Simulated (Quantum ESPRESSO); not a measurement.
# Structure of Cu₂O

Cuprite (Cu₂O) (space group Pn3̄m, No. 224), a = 4.170 Å. Cell and atoms were relaxed with LDA in Quantum ESPRESSO.

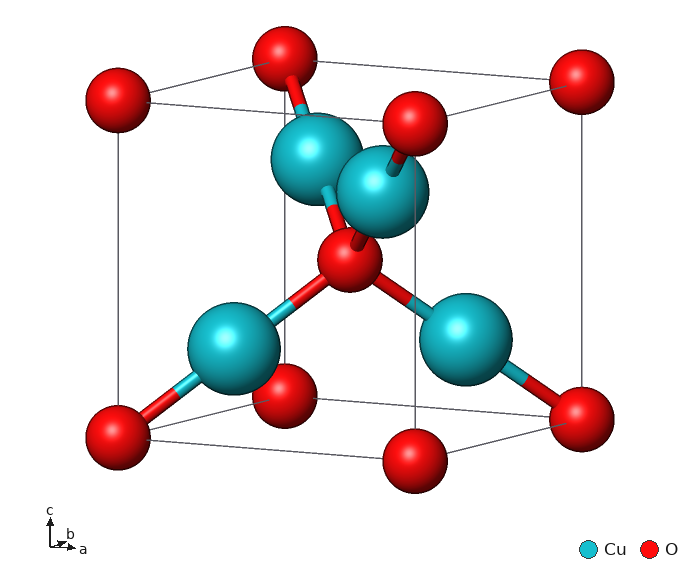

Thin lines mark the conventional cell.

Around each Cu lie two O, in a straight line, 1.81 Å away. Each O is bound to four Cu. The bonds link all atoms into one three-dimensional net.

The conventional cell holds 2 formula units in 72.5 Å³, which makes a density of 6.56 g/cm³.

Measured cost: 34 s on 8 MPI ranks of Intel Xeon 6975P-C (Granite Rapids), shared host (Quantum ESPRESSO's pw.x, cell relaxation, LDA, Cu2O, 6 atoms, k-mesh 6×6×6, cutoff 612.3 eV).

[This study's Quantum ESPRESSO runs used version 7.5.]
